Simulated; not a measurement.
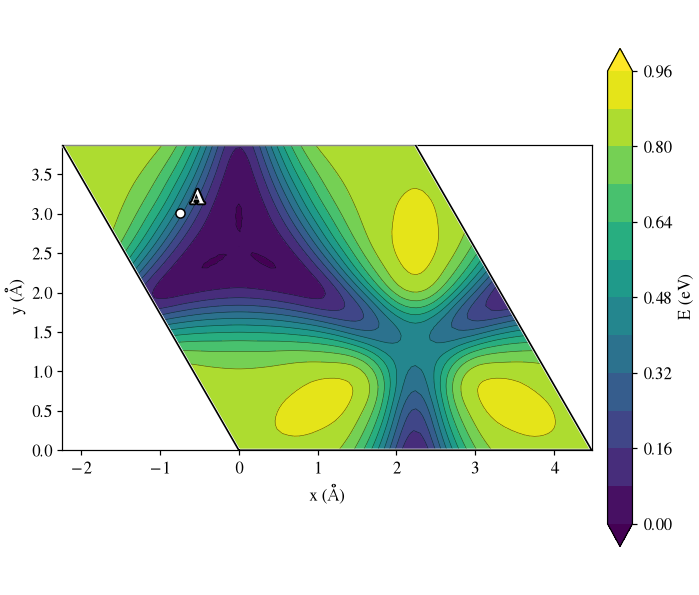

Br on a Ti(111) slab cut from the Im-3m phase, its upper half relaxed before the scan (6 atoms of substrate and one adsorbate in a 1 × 1 cell). Br is moved over the surface cell; relaxed at each place: the height of the adsorbate's atoms; substrate rigid; the origin of the map has the adsorbate above Ti6. Places are given modulo a cell vector. The map is drawn in real space over the plane of the surface. The grid has 9 × 9 points; 19 points were computed and 62 follow by symmetry. Energies: eV, counted from the lowest grid point. With one adsorbate in each 1 × 1 cell, its nearest image is 4.5 Å away, so neighbouring adsorbates interact. Method: DFT LDA, scalar-relativistic, plane waves, PAW. Settings: cutoff 420 eV, k-mesh 6×6×1, gaussian smearing 0.1 eV, no spin polarisation.

In the figure: filled contours, the outline of one cell of the plane, one colour for all values above the top of the scale, the point A. Between grid points the surface is interpolated.

**Is A at rest? If not, where is it pushed?**

A, at (2/9, 7/9) of the cell vectors, is not a stationary point. The computed force is 0.99 eV/Å in the plane, pointing down and right in the picture (components 0.86 and −0.49 eV/Å).

PAW datasets: the set soft_1.

Cost: the run behind this (7 atoms in its input) took 55 min of wall time on one thread of Arm Neoverse N1. Command: `dft run input.yaml --threads 1 --pin off --max-ram 3072MiB --backend cpu --events-out ev --progress --plain --runs-dir out`. The host was shared with other jobs. The program was a development build.
